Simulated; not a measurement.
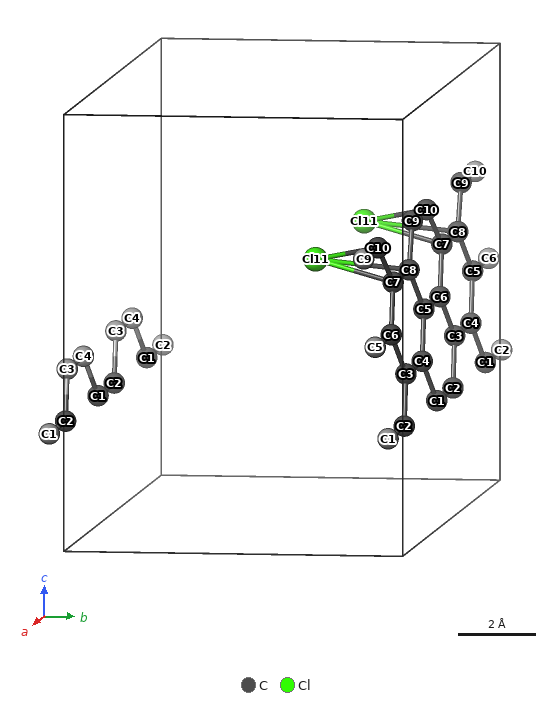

Figure 1. The input geometry (ball-and-stick view of the 2 × 1 repeat of the cell, with the vacuum cut short, seen slightly off an axis; neighbours outside the cell are drawn fainter; atoms are numbered from 1 in the order of the input). An atom can appear more than once, as a periodic image.

# Run report: C10Cl, geometry relaxation (part 1 of 3)

The run: geometry relaxation of C10Cl (slab, 11 atoms in the cell). Method and program: DFT PBE, scalar-relativistic, plane waves, PAW, PAW set soft_1, no spin polarisation.

The structure derives from a Materials Project entry. The input holds or restrains some coordinates. Forces given for the steps count only the free coordinates. Figures and captions count atoms from 1; the log counts them from 0 in places.

Input
```yaml
crystal:
  lattice:
    - [4.2718357708, 0.0, 0.0]
    - [-2.1359178854, 8.6110540238, 0.0]
    - [0.0, 0.0, 20.2788004813]
  atoms:
    - { symbol: C, position: [0.1564123854, 0.9794914374, 0.1972503257] }
    - { symbol: C, position: [0.823079052, 0.9794914374, 0.1972503257] }
    - { symbol: C, position: [0.646158104, 0.9589828748, 0.2574344554] }
    - { symbol: C, position: [0.3128247708, 0.9589828748, 0.2574344554] }
    - { symbol: C, position: [0.1338042252, 0.9383827949, 0.3175270426] }
    - { symbol: C, position: [0.8045778963, 0.9383825959, 0.3175270455] }
    - { symbol: C, position: [0.6222260098, 0.9176685708, 0.3778997975] }
    - { symbol: C, position: [0.2954418906, 0.9176685766, 0.3778997213] }
    - { symbol: C, position: [0.0947392957, 0.8987953138, 0.4329048587] }
    - { symbol: C, position: [0.8040522437, 0.8987946148, 0.4329053136] }
    - { symbol: Cl, position: [0.3447392957, 1.6487953138, 0.3925795252] }
basis:
  ecutwfc: 420
kpoints:
  mp_grid: { grid: [7, 3, 1] }
hamiltonian:
  xc: pbe
  pseudopotentials: { kind: paw, paw: { folder: soft_1 } }
scf:
  occupations: { method: gaussian, width: 0.1 }
output:
  forces: true
  eigenvalues: true
  write_density: true
  write_potential: true
  elf: true
  volumetric_format: npy
relax:
  adjacent_minimum: "off"
  f_tol: 0.025
  max_steps: 16
  constraints: [{ sites: [0, 1, 2, 3, 4, 5, 6, 7, 8, 9] }, { sites: [10], fix: xy }]
efield:
  axis: 3
  dipole_correction: true
  ramp_width: 0.04
```

Launched with:
```bash
dft run input.yaml --threads 2 --pin off --max-ram 6144MiB --backend cpu --events-out ev --progress --plain --runs-dir out
```

Log
```
Engine: dft, x86_64-unknown-linux-gnu
Pseudopotentials: kind: paw
Pseudopotential: C, paw, valence charge 4, recommended cutoff 420 eV (normal), [file]
Pseudopotential: Cl, paw, valence charge 7, recommended cutoff 420 eV (normal), [file]
Functional definition: PBE
  parameter kappa = 0.804
  parameter beta = 0.06672455060314922
  exchange = pbe_x(kappa = kappa, mu = beta*pi^2/3)
  correlation = pbe_c(beta = beta)
Crystal: 11 atoms, lattice volume = 745.956 Å³
Basis set: ecut = 420 eV, 14525 PW (Γ), exchange–correlation on 60×120×288 points (8 copies of the dense FFT grid, shifted against one another)
Bands: 35, of which v1, the nominal top of the filled ones, is band 24 counted from 1 (23 counted from 0)
Symmetry: 1 space group operations
Space group: P1 (ITA 1), of the structure as read, at distance tolerance 9.1e-5 Å
k-points: 11 of 21 (time reversal used)
Non-local potential: C, projectors of the file, l = 0: 2, l = 1: 2, l = 2: 1
Non-local potential: Cl, projectors of the file, l = 0: 2, l = 1: 2, l = 2: 1
PAW form: soft (Blöchl's): semilocal exchange-correlation on the pseudo side does not see the compensation charge
PAW one-centre angular grid: C, 110 points (default); XC on 64 Gauss nodes
PAW one-centre angular grid: Cl, 110 points (default); XC on 64 Gauss nodes
Initial density: superposition of atomic densities (neutral atoms: chi_scale 0, normalization atom)
Initial wavefunctions: pseudopotential atomic-orbital guess
Functional: x = pbe(κ = 0.804, μ = 0.2195149727645171), c = pbe(β = 0.06672455060314922)
SCF iter   1: F=—  HF=-3583.993034 eV  |F-HF|=—  |Δ(HF+E_count)|=         —  Δρ=4.70e-2  dr2=1.81e1  ethr=3.10e-3  p=0.000 e·Å  D=4.06e-8 V/Å  ΔV_dip=-0.00 eV  dr2_dipole=1.76e-1  V_vac-E_F(+/−)=7.99/7.99 eV  ⟨swp⟩=8.6  Hψ=2273  notcnv=0  defer=7
efield: sawtooth ramp at fractional position 0.7951 (placed from the atoms, in the widest stretch of the axis that holds none; the zero of the levels goes with the place), width 0.0400; the density the first Hamiltonian is built on has a dipole p = 0.000 e·Å; the dipole correction subtracts the counter field D = 4.06e-8 V/Å, which shifts the + side's vacuum level by -0.00 eV against the − side's; the planar-averaged density in the ramp window peaks in size at 2.2e-7 e/Å³
preconditioner: auto → LDOS  [insulator: Δε(μ)=0.231 eV  Ē_g=12.460 eV  σ=0.100 eV  W_gap=0.60  n_scr=62 (ndim 8)  ℏωp=8.9 eV  f_vac=0.747  D(μ)=6.53/eV (n_scr^D=22)  ε∞_Penn≈1.5  β→1.0]
SCF iter   2: F=—  HF=-3579.013651 eV  |F-HF|=—  |Δ(HF+E_count)|=    4.98e0  Δρ=2.08e-2  dr2=4.39e0  ethr=3.10e-3  p=-0.026 e·Å  D=-6.38e-3 V/Å  ΔV_dip=0.13 eV  dr2_dipole=1.37e-1  V_vac-E_F(+/−)=5.81/5.68 eV  ⟨swp⟩=3.5  Hψ=1067  notcnv=0  defer=62
SCF iter   3: F=—  HF=-3578.195721 eV  |F-HF|=—  |Δ(HF+E_count)|=   8.18e-1  Δρ=1.05e-2  dr2=1.86e0  ethr=3.10e-3  p=-0.022 e·Å  D=-5.43e-3 V/Å  ΔV_dip=0.11 eV  dr2_dipole=1.13e-1  V_vac-E_F(+/−)=6.39/6.28 eV  ⟨swp⟩=3.0  Hψ=850  notcnv=0  defer=66
SCF iter   4: F=—  HF=-3578.055608 eV  |F-HF|=—  |Δ(HF+E_count)|=   1.40e-1  Δρ=4.12e-3  dr2=2.61e-1  ethr=3.10e-3  p=-0.019 e·Å  D=-4.63e-3 V/Å  ΔV_dip=0.09 eV  dr2_dipole=5.09e-3  V_vac-E_F(+/−)=6.42/6.33 eV  ⟨swp⟩=2.5  Hψ=466  notcnv=0  defer=66
SCF iter   5: F=—  HF=-3578.037721 eV  |F-HF|=—  |Δ(HF+E_count)|=   1.79e-2  Δρ=2.62e-3  dr2=1.11e-1  ethr=5.54e-4  p=-0.015 e·Å  D=-3.60e-3 V/Å  ΔV_dip=0.07 eV  dr2_dipole=2.25e-4  V_vac-E_F(+/−)=6.36/6.29 eV  ⟨swp⟩=2.5  Hψ=496  notcnv=0  defer=64
SCF iter   6: F=—  HF=-3578.028476 eV  |F-HF|=—  |Δ(HF+E_count)|=   9.24e-3  Δρ=1.61e-3  dr2=4.17e-2  ethr=2.36e-4  p=-0.011 e·Å  D=-2.66e-3 V/Å  ΔV_dip=0.05 eV  dr2_dipole=9.62e-5  V_vac-E_F(+/−)=6.34/6.29 eV  ⟨swp⟩=1.2  Hψ=323  notcnv=0  defer=64
SCF iter   7: F=—  HF=-3578.022883 eV  |F-HF|=—  |Δ(HF+E_count)|=   5.59e-3  Δρ=8.32e-4  dr2=1.07e-2  ethr=8.88e-5  p=-0.010 e·Å  D=-2.48e-3 V/Å  ΔV_dip=0.05 eV  dr2_dipole=7.14e-5  V_vac-E_F(+/−)=6.35/6.30 eV  ⟨swp⟩=1.5  Hψ=492  notcnv=0  defer=64
SCF iter   8: F=—  HF=-3578.021859 eV  |F-HF|=—  |Δ(HF+E_count)|=   1.02e-3  Δρ=2.61e-4  dr2=1.13e-3  ethr=2.28e-5  p=-0.012 e·Å  D=-2.99e-3 V/Å  ΔV_dip=0.06 eV  dr2_dipole=2.56e-5  V_vac-E_F(+/−)=6.37/6.30 eV  ⟨swp⟩=2.5  Hψ=510  notcnv=0  defer=64
SCF iter   9: F=—  HF=-3578.021854 eV  |F-HF|=—  |Δ(HF+E_count)|=   4.71e-6  Δρ=1.21e-4  dr2=4.52e-4  ethr=2.41e-6  p=-0.014 e·Å  D=-3.50e-3 V/Å  ΔV_dip=0.07 eV  dr2_dipole=8.03e-5  V_vac-E_F(+/−)=6.37/6.30 eV  ⟨swp⟩=3.0  Hψ=589  notcnv=0  defer=64
SCF iter  10: F=—  HF=-3578.021848 eV  |F-HF|=—  |Δ(HF+E_count)|=   5.62e-6  Δρ=5.05e-5  dr2=4.38e-5  ethr=9.62e-7  p=-0.015 e·Å  D=-3.65e-3 V/Å  ΔV_dip=0.07 eV  dr2_dipole=6.31e-6  V_vac-E_F(+/−)=6.38/6.30 eV  ⟨swp⟩=1.0  Hψ=320  notcnv=0  defer=64
SCF iter  11: F=-3578.021848 eV  HF=-3578.021848 eV  |F-HF|=4.28e-7  |Δ(HF+E_count)|=   4.17e-7  Δρ=2.04e-5  dr2=3.63e-6  ethr=3.32e-8  p=-0.015 e·Å  D=-3.75e-3 V/Å  ΔV_dip=0.08 eV  dr2_dipole=1.02e-7  V_vac-E_F(+/−)=6.38/6.30 eV  ⟨swp⟩=30.4  Hψ=4876  notcnv=0
SCF 1 converged in 11 iterations: F = -3578.021848 eV  dr2 = 3.63e-6
  greatest PAW one-centre occupation: 0.915 electrons in one spin orbital (limit 2), on the Cl atom at site 10 (counted from 0), in its partial waves of l = 0
relax step   1: F+E_penalty+E_count = -3578.02184834 eV  Δ(F+E_penalty+E_count) = +0.000e0 eV  max|allowed force component| = 1.286e-1 eV/Å  Δτ_max = 0.0000 Å  (11 SCF iters, dr2 threshold 1.56e-5 eV, accepted)
Initial density: handed on by an earlier stage of this run
Initial wavefunctions: those handed on with the density
iter 1 solved again at ethr=1.48e-4 eV; its pass at ethr=3.10e-3 eV (dr2=6.97e-2 eV) is discarded
SCF iter   1: F=—  HF=-3578.041309 eV  |F-HF|=—  |Δ(HF+E_count)|=         —  Δρ=1.86e-3  dr2=6.86e-2  ethr=1.48e-4  p=-0.015 e·Å  D=-3.75e-3 V/Å  ΔV_dip=0.08 eV  dr2_dipole=1.31e-2  V_vac-E_F(+/−)=6.36/6.28 eV  ⟨swp⟩=1.0  Hψ=1090  notcnv=0  defer=64
efield: sawtooth ramp at fractional position 0.7951 (handed on by an earlier solve), width 0.0400; the density the first Hamiltonian is built on has a dipole p = -0.015 e·Å; the dipole correction subtracts the counter field D = -3.75e-3 V/Å, which shifts the + side's vacuum level by +0.08 eV against the − side's; the planar-averaged density in the ramp window peaks in size at 5.0e-7 e/Å³
preconditioner: auto → LDOS  [metal: Δε(μ)=0.035 eV  Ē_g=12.155 eV  σ=0.100 eV  W_gap=0.19  n_scr=62 (ndim 8)  ℏωp=9.3 eV  f_vac=0.762  D(μ)=8.02/eV (n_scr^D=22)  β→1.0]
SCF iter   2: F=—  HF=-3578.037012 eV  |F-HF|=—  |Δ(HF+E_count)|=   4.30e-3  Δρ=5.88e-4  dr2=8.06e-3  ethr=1.46e-4  p=-0.001 e·Å  D=-2.68e-4 V/Å  ΔV_dip=0.01 eV  dr2_dipole=1.30e-3  V_vac-E_F(+/−)=6.31/6.31 eV  ⟨swp⟩=1.2  Hψ=323  notcnv=0  defer=64
SCF iter   3: F=—  HF=-3578.037282 eV  |F-HF|=—  |Δ(HF+E_count)|=   2.70e-4  Δρ=2.52e-4  dr2=5.47e-4  ethr=1.72e-5  p=0.001 e·Å  D=2.67e-4 V/Å  ΔV_dip=-0.01 eV  dr2_dipole=3.20e-5  V_vac-E_F(+/−)=6.31/6.32 eV  ⟨swp⟩=2.0  Hψ=357  notcnv=0  defer=64
SCF iter   4: F=—  HF=-3578.037207 eV  |F-HF|=—  |Δ(HF+E_count)|=   7.50e-5  Δρ=9.76e-5  dr2=1.34e-4  ethr=1.16e-6  p=0.002 e·Å  D=5.43e-4 V/Å  ΔV_dip=-0.01 eV  dr2_dipole=9.28e-6  V_vac-E_F(+/−)=6.31/6.32 eV  ⟨swp⟩=2.0  Hψ=546  notcnv=0  defer=64
SCF iter   5: F=—  HF=-3578.037212 eV  |F-HF|=—  |Δ(HF+E_count)|=   5.02e-6  Δρ=3.88e-5  dr2=2.70e-5  ethr=2.85e-7  p=0.002 e·Å  D=6.06e-4 V/Å  ΔV_dip=-0.01 eV  dr2_dipole=1.84e-6  V_vac-E_F(+/−)=6.31/6.32 eV  ⟨swp⟩=2.8  Hψ=525  notcnv=0  defer=64
SCF iter   6: F=—  HF=-3578.037212 eV  |F-HF|=—  |Δ(HF+E_count)|=   4.65e-7  Δρ=2.22e-5  dr2=7.42e-6  ethr=5.74e-8  p=0.003 e·Å  D=6.53e-4 V/Å  ΔV_dip=-0.01 eV  dr2_dipole=2.47e-10  V_vac-E_F(+/−)=6.30/6.32 eV  ⟨swp⟩=1.0  Hψ=321  notcnv=0  defer=64
SCF iter   7: F=—  HF=-3578.037213 eV  |F-HF|=—  |Δ(HF+E_count)|=   8.99e-7  Δρ=1.39e-5  dr2=2.99e-6  ethr=1.58e-8  p=0.003 e·Å  D=6.69e-4 V/Å  ΔV_dip=-0.01 eV  dr2_dipole=1.99e-8  V_vac-E_F(+/−)=6.30/6.32 eV  ⟨swp⟩=1.0  Hψ=321  notcnv=0  defer=64
SCF iter   8: F=-3578.037213 eV  HF=-3578.037213 eV  |F-HF|=3.30e-7  |Δ(HF+E_count)|=   1.03e-7  Δρ=6.50e-6  dr2=7.65e-7  ethr=2.20e-9  p=0.003 e·Å  D=6.62e-4 V/Å  ΔV_dip=-0.01 eV  dr2_dipole=1.26e-8  V_vac-E_F(+/−)=6.30/6.32 eV  ⟨swp⟩=19.3  Hψ=3748  notcnv=0
SCF 2 converged in 8 iterations: F = -3578.037213 eV  dr2 = 7.65e-7
relax step   2: F+E_penalty+E_count = -3578.03721309 eV  Δ(F+E_penalty+E_count) = -1.536e-2 eV  max|allowed force component| = 1.424e-1 eV/Å  Δτ_max = 0.1119 Å  (8 SCF iters, dr2 threshold 1.03e-6 eV, accepted)
iter 1 solved again at ethr=1.67e-4 eV; its pass at ethr=3.10e-3 eV (dr2=7.85e-2 eV) is discarded
SCF iter   1: F=—  HF=-3578.072969 eV  |F-HF|=—  |Δ(HF+E_count)|=         —  Δρ=2.61e-3  dr2=7.78e-2  ethr=1.67e-4  p=0.003 e·Å  D=6.62e-4 V/Å  ΔV_dip=-0.01 eV  dr2_dipole=1.30e-2  V_vac-E_F(+/−)=6.29/6.30 eV  ⟨swp⟩=1.3  Hψ=1330  notcnv=0  defer=64
efield: sawtooth ramp at fractional position 0.7951 (handed on by an earlier solve), width 0.0400; the density the first Hamiltonian is built on has a dipole p = 0.003 e·Å; the dipole correction subtracts the counter field D = 6.62e-4 V/Å, which shifts the + side's vacuum level by -0.01 eV against the − side's; the planar-averaged density in the ramp window peaks in size at 3.3e-7 e/Å³
preconditioner: auto → LDOS  [metal: Δε(μ)=0.030 eV  Ē_g=12.162 eV  σ=0.100 eV  W_gap=0.17  n_scr=62 (ndim 8)  ℏωp=9.3 eV  f_vac=0.762  D(μ)=8.21/eV (n_scr^D=22)  β→1.0]
SCF iter   2: F=—  HF=-3578.063699 eV  |F-HF|=—  |Δ(HF+E_count)|=   9.27e-3  Δρ=9.50e-4  dr2=1.82e-2  ethr=1.65e-4  p=0.023 e·Å  D=5.47e-3 V/Å  ΔV_dip=-0.11 eV  dr2_dipole=2.57e-3  V_vac-E_F(+/−)=6.22/6.33 eV  ⟨swp⟩=2.0  Hψ=505  notcnv=0  defer=64
SCF iter   3: F=—  HF=-3578.063712 eV  |F-HF|=—  |Δ(HF+E_count)|=   1.24e-5  Δρ=3.37e-4  dr2=1.04e-3  ethr=3.88e-5  p=0.025 e·Å  D=6.10e-3 V/Å  ΔV_dip=-0.12 eV  dr2_dipole=8.26e-5  V_vac-E_F(+/−)=6.22/6.34 eV  ⟨swp⟩=2.0  Hψ=365  notcnv=0  defer=64
SCF iter   4: F=—  HF=-3578.063576 eV  |F-HF|=—  |Δ(HF+E_count)|=   1.36e-4  Δρ=1.18e-4  dr2=2.58e-4  ethr=2.21e-6  p=0.027 e·Å  D=6.60e-3 V/Å  ΔV_dip=-0.13 eV  dr2_dipole=3.11e-5  V_vac-E_F(+/−)=6.21/6.34 eV  ⟨swp⟩=2.0  Hψ=546  notcnv=0  defer=64
SCF iter   5: F=—  HF=-3578.063588 eV  |F-HF|=—  |Δ(HF+E_count)|=   1.21e-5  Δρ=5.28e-5  dr2=5.37e-5  ethr=5.48e-7  p=0.028 e·Å  D=6.76e-3 V/Å  ΔV_dip=-0.14 eV  dr2_dipole=5.03e-6  V_vac-E_F(+/−)=6.21/6.35 eV  ⟨swp⟩=2.0  Hψ=481  notcnv=0  defer=64
SCF iter   6: F=—  HF=-3578.063588 eV  |F-HF|=—  |Δ(HF+E_count)|=   4.46e-7  Δρ=2.74e-5  dr2=1.08e-5  ethr=1.14e-7  p=0.028 e·Å  D=6.87e-3 V/Å  ΔV_dip=-0.14 eV  dr2_dipole=1.50e-8  V_vac-E_F(+/−)=6.21/6.35 eV  ⟨swp⟩=1.0  Hψ=321  notcnv=0  defer=64
SCF iter   7: F=—  HF=-3578.063589 eV  |F-HF|=—  |Δ(HF+E_count)|=   1.60e-6  Δρ=1.74e-5  dr2=4.83e-6  ethr=2.30e-8  p=0.028 e·Å  D=6.89e-3 V/Å  ΔV_dip=-0.14 eV  dr2_dipole=6.41e-8  V_vac-E_F(+/−)=6.21/6.35 eV  ⟨swp⟩=2.4  Hψ=531  notcnv=0  defer=64
SCF iter   8: F=—  HF=-3578.063590 eV  |F-HF|=—  |Δ(HF+E_count)|=   2.90e-7  Δρ=9.22e-6  dr2=1.73e-6  ethr=1.03e-8  p=0.028 e·Å  D=6.88e-3 V/Å  ΔV_dip=-0.14 eV  dr2_dipole=4.18e-8  V_vac-E_F(+/−)=6.21/6.35 eV  ⟨swp⟩=1.8  Hψ=469  notcnv=0  defer=64
SCF iter   9: F=-3578.063589 eV  HF=-3578.063589 eV  |F-HF|=2.39e-8  |Δ(HF+E_count)|=   7.82e-8  Δρ=4.43e-6  dr2=2.33e-7  ethr=2.70e-9  p=0.028 e·Å  D=6.87e-3 V/Å  ΔV_dip=-0.14 eV  dr2_dipole=4.08e-10  V_vac-E_F(+/−)=6.21/6.35 eV  ⟨swp⟩=22.0  Hψ=3568  notcnv=0
SCF 3 converged in 9 iterations: F = -3578.063589 eV  dr2 = 2.33e-7
relax step   3: F+E_penalty+E_count = -3578.06358949 eV  Δ(F+E_penalty+E_count) = -2.638e-2 eV  max|allowed force component| = 1.180e-1 eV/Å  Δτ_max = 0.1950 Å  (9 SCF iters, dr2 threshold 1.27e-6 eV, accepted)
SCF iter   1: F=—  HF=-3578.087223 eV  |F-HF|=—  |Δ(HF+E_count)|=         —  Δρ=2.39e-3  dr2=3.46e-2  ethr=1.70e-3  p=0.028 e·Å  D=6.87e-3 V/Å  ΔV_dip=-0.14 eV  dr2_dipole=1.58e-5  V_vac-E_F(+/−)=6.22/6.36 eV  ⟨swp⟩=3.7  Hψ=897  notcnv=0  defer=64
efield: sawtooth ramp at fractional position 0.7951 (handed on by an earlier solve), width 0.0400; the density the first Hamiltonian is built on has a dipole p = 0.028 e·Å; the dipole correction subtracts the counter field D = 6.87e-3 V/Å, which shifts the + side's vacuum level by -0.14 eV against the − side's; the planar-averaged density in the ramp window peaks in size at 5.6e-7 e/Å³
preconditioner: auto → LDOS  [metal: Δε(μ)=0.006 eV  Ē_g=12.137 eV  σ=0.100 eV  W_gap=0.03  n_scr=62 (ndim 8)  ℏωp=9.3 eV  f_vac=0.762  D(μ)=7.74/eV (n_scr^D=22)  β→1.0]
SCF iter   2: F=—  HF=-3578.080009 eV  |F-HF|=—  |Δ(HF+E_count)|=   7.21e-3  Δρ=8.97e-4  dr2=1.15e-2  ethr=7.37e-5  p=0.043 e·Å  D=1.04e-2 V/Å  ΔV_dip=-0.21 eV  dr2_dipole=1.32e-3  V_vac-E_F(+/−)=6.15/6.36 eV  ⟨swp⟩=2.0  Hψ=696  notcnv=0  defer=64
SCF iter   3: F=—  HF=-3578.079862 eV  |F-HF|=—  |Δ(HF+E_count)|=   1.47e-4  Δρ=1.56e-4  dr2=3.85e-4  ethr=2.45e-5  p=0.044 e·Å  D=1.06e-2 V/Å  ΔV_dip=-0.21 eV  dr2_dipole=2.11e-6  V_vac-E_F(+/−)=6.16/6.37 eV  ⟨swp⟩=1.5  Hψ=393  notcnv=0  defer=64
SCF iter   4: F=—  HF=-3578.079965 eV  |F-HF|=—  |Δ(HF+E_count)|=   1.03e-4  Δρ=6.64e-5  dr2=9.07e-5  ethr=8.18e-7  p=0.045 e·Å  D=1.10e-2 V/Å  ΔV_dip=-0.22 eV  dr2_dipole=1.35e-5  V_vac-E_F(+/−)=6.15/6.38 eV  ⟨swp⟩=2.4  Hψ=565  notcnv=0  defer=64
SCF iter   5: F=—  HF=-3578.079968 eV  |F-HF|=—  |Δ(HF+E_count)|=   2.43e-6  Δρ=3.29e-5  dr2=1.81e-5  ethr=1.93e-7  p=0.046 e·Å  D=1.12e-2 V/Å  ΔV_dip=-0.23 eV  dr2_dipole=2.16e-6  V_vac-E_F(+/−)=6.15/6.38 eV  ⟨swp⟩=2.5  Hψ=582  notcnv=0  defer=64
SCF iter   6: F=-3578.079966 eV  HF=-3578.079968 eV  |F-HF|=1.22e-6  |Δ(HF+E_count)|=   1.02e-7  Δρ=1.39e-5  dr2=3.06e-6  ethr=2.03e-8  p=0.047 e·Å  D=1.13e-2 V/Å  ΔV_dip=-0.23 eV  dr2_dipole=1.01e-7  V_vac-E_F(+/−)=6.15/6.38 eV  ⟨swp⟩=22.5  Hψ=3977  notcnv=0
SCF 4 converged in 6 iterations: F = -3578.079966 eV  dr2 = 3.06e-6
relax step   4: F+E_penalty+E_count = -3578.07996642 eV  Δ(F+E_penalty+E_count) = -1.638e-2 eV  max|allowed force component| = 4.096e-2 eV/Å  Δτ_max = 0.1977 Å  (6 SCF iters, dr2 threshold 9.55e-6 eV, accepted)
```

Cost: the PBE relaxation behind this (11 atoms in its input) needed 75 s on 2 threads of Intel Xeon Platinum 8259CL (Skylake/Cascade Lake), with a peak memory of 0.97 GiB. The host was shared, so the time is rough. The program was a development build.
